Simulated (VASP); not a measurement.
# The crystal structure of SrCuO₂

SrCuO₂ (space group Cmcm, No. 63), a = 3.530 Å, b = 15.900 Å and c = 3.868 Å. The picture shows the structure after relaxing cell and atoms with LDA in VASP.

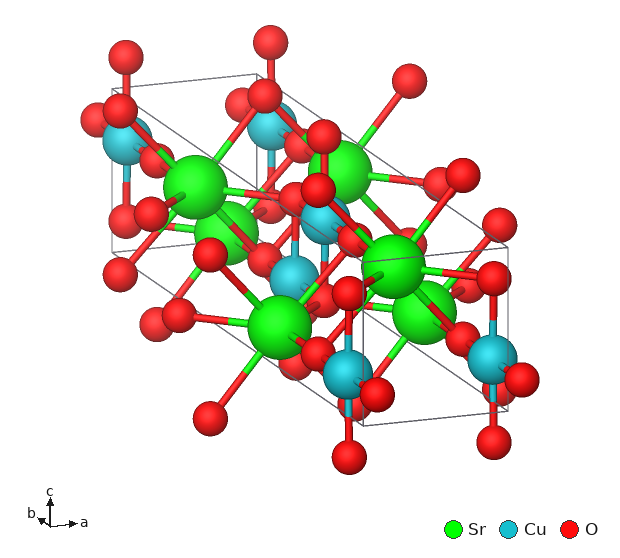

The frame is the conventional cell. Atoms beyond the cell are drawn where they complete the neighbours of those inside.

**How many O atoms surround each Sr, and how far away?** Seven O, three at 2.43–2.51 Å and four at 2.62 Å.

**By how many O atoms is Cu surrounded, and in which shape?** Four O, in a flat square, 1.86–1.94 Å away.

Measured cost: 18 min on 4 MPI ranks of Intel Xeon 6975P-C (Granite Rapids), shared host (VASP, cell relaxation, LDA, spin-polarised, SrCuO2, 8 atoms, k-mesh 6×6×6, cutoff 520 eV).
